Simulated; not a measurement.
# Relaxation around Cd on the Al site in Al₂O₃

Cd on the Al site in Al₂O₃, a crystal with space group R3̄c: neutral, in a supercell of 80 atoms whose total spin moment was set to 1 μB. The atoms were relaxed with PBEsol.

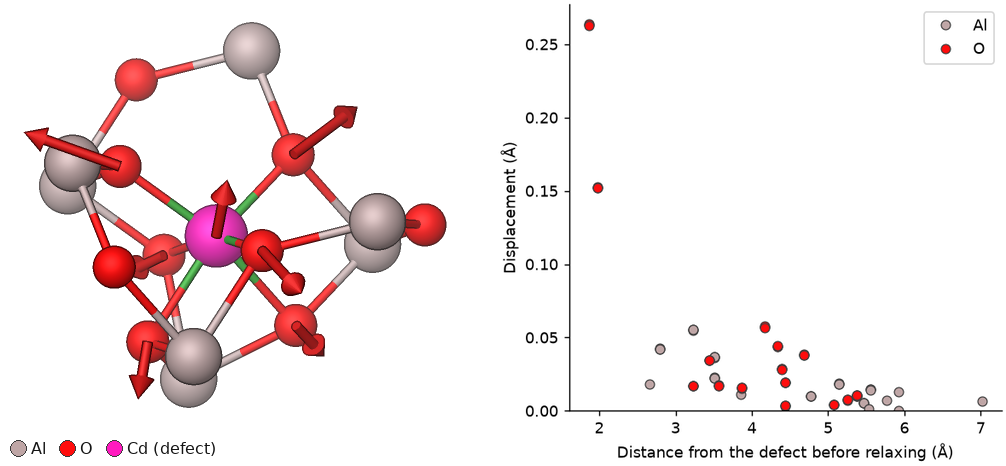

Left: the surroundings of the defect before relaxing, with arrows 6 times as long as the displacements. Right: how far each other atom moves.

The nearest neighbours of the Cd atom are six O. Their distance from it grows from 1.92 to 2.14 Å on average. Cd itself leaves the site's centre by 0.17 Å. The largest displacement of another atom is 0.26 Å; beyond 4.8 Å, half the shortest distance between a defect and its periodic image, no atom moves by more than 0.02 Å.

The run (relaxation of atoms, PBEsol, spin-polarised, Al31CdO48, 80 atoms, k-mesh 1×1×1, cutoff 420 eV) took 2.5 min on 4 threads of Arm Neoverse V1, shared host.
